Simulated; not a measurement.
# Light absorbed by a sheet of MoSeS

A sheet of MoSeS, a = 3.251 Å in the plane. Its cell was built from a single layer of MoS₂, with the S of the upper face replaced by Se. The program computed the response with PBE, for independent particles, on a mesh of 18 × 18 × 1 k-points, with Gaussian lines of 0.25 eV full width. The curve is for a free sheet in a vacuum, with light falling on it at a right angle.

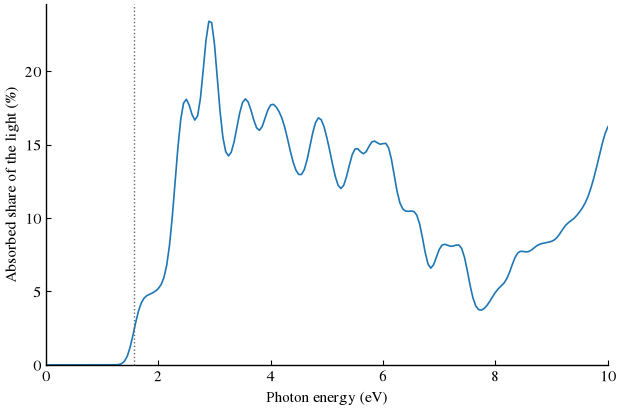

The dotted line marks the smallest vertical gap on the mesh, 1.57 eV. In the range drawn absorption is strongest at 2.9 eV, where the sheet takes up 23.4 % of the light. The first maximum lies at 2.5 eV with 18.1 %.

The attraction between electron and hole, which binds excitons especially strongly in sheets, is left out. Local fields are left out too. PBE as a rule gives too small a gap, which the missing attraction, strong in sheets, offsets in part. Whether the sheet is stable in this form isn't tested.

Run time: 47 s on 4 threads of Intel Xeon Platinum 8259CL at 2.50GHz (Skylake/Cascade Lake), shared host (SCF and optical response, PBE, MoSeS, 3 atoms, k-mesh 9×9×1, cutoff 420 eV, dense mesh 18×18×1).
